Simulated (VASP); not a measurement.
# SmSb seen along its three axes

SmSb (space group I4/mmm, No. 139), with a = 4.469 Å and c = 6.279 Å. This is the relaxed structure, by r²SCAN+U with rVV10 dispersion in VASP.

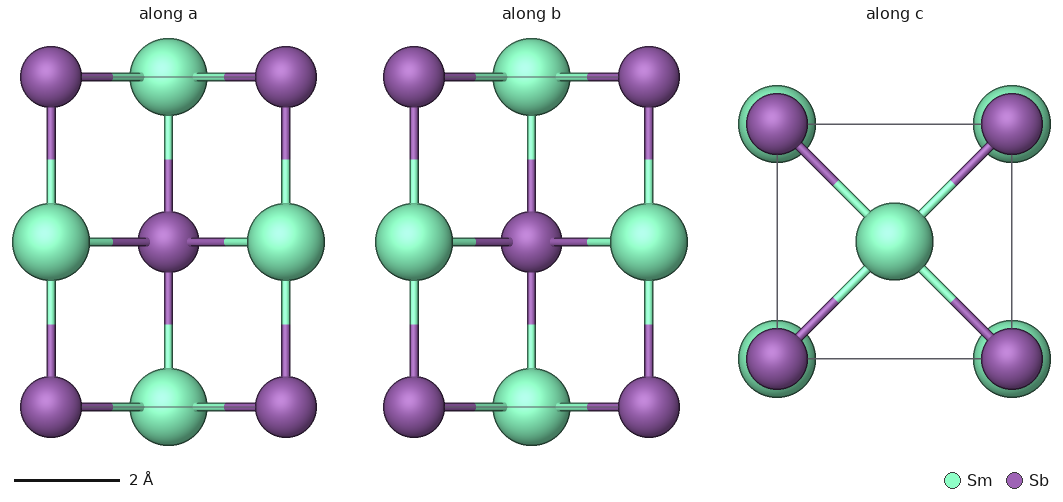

Down c the outline of the cell is a square, 4.47 Å on a side. The other two views show the cell's height c = 6.28 Å.

Atoms that lie behind one another merge in such a view: the 15 balls drawn show at 9 places down a, 9 places down b and 5 places down c.

Cost of the run (VASP, cell relaxation, r2SCAN+U+rVV10, spin-polarised, SmSb, 4 atoms, k-mesh 5×5×4, cutoff 450 eV): 12 min of wall time on 4 MPI ranks of Intel Xeon Platinum 8488C (Sapphire Rapids), shared host.
